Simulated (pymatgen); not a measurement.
# Which form of Cs₂KMnF₆?

Cs₂KMnF₆ is shown here in two structures: tetragonal I4/mmm with a = 6.126 Å and c = 8.981 Å, and cubic Fm3̄m with a = 9.067 Å. Both X-ray powder patterns were calculated from the crystal structure from 1° to 40° for X-rays of 1 Å (kinematic theory, neutral, spherical atoms, the atoms at rest). Only the 25 strongest lines are included.

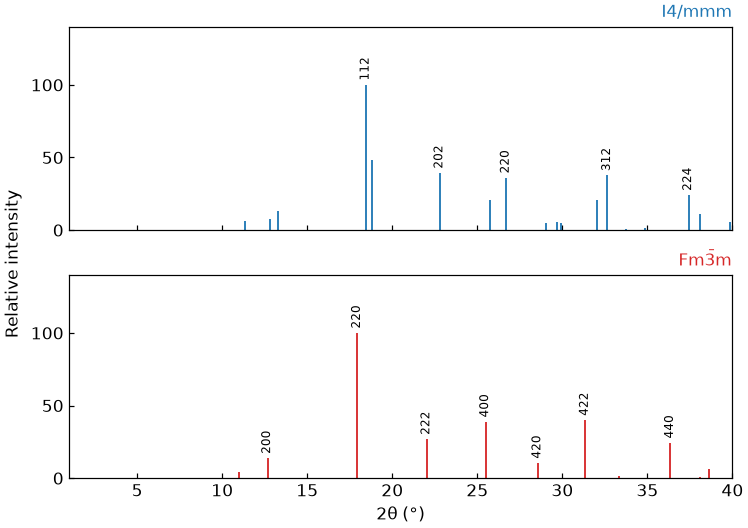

A line at 18.79° (48 %) points to I4/mmm: Fm3̄m has none within 0.6° of it. A line at 31.35° (40 %) points to Fm3̄m: I4/mmm has none within 0.6° of it. The I4/mmm form takes 16.9 Å³ an atom, the Fm3̄m form 18.6 Å³. The simulation doesn't tell which of the two is stable.

Measured cost of the runs behind these results (pymatgen, X-ray powder pattern, Cs2KMnF6): 2 runs, 1.6 s each, on 1 thread of Arm Neoverse V1, shared host.
